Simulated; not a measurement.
# As₄S₃ seen along its three axes

As₄S₃, orthorhombic, space group Pnma (No. 62); a = 8.930 Å, b = 7.944 Å and c = 10.129 Å. Cell and atoms were relaxed with PBEsol.

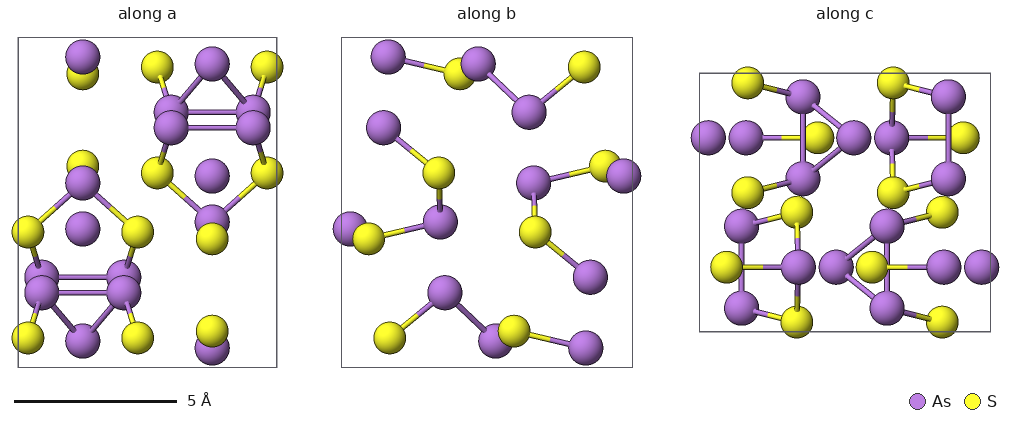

All three outlines are rectangles: b and c (7.94 by 10.13 Å) down a, a and c (8.93 by 10.13 Å) down b and a and b (8.93 by 7.94 Å) down c.

Atoms that lie behind one another merge in such a view: the 28 balls drawn show at 28 places down a, 20 places down b and 28 places down c.

Whether As₄S₃ takes this structure at room conditions isn't tested here.

Cost of the run (cell relaxation, PBEsol, As4S3, 28 atoms, k-mesh 3×3×3, cutoff 420 eV): 6.8 min of wall time on 4 threads of Arm Neoverse N1, shared host.
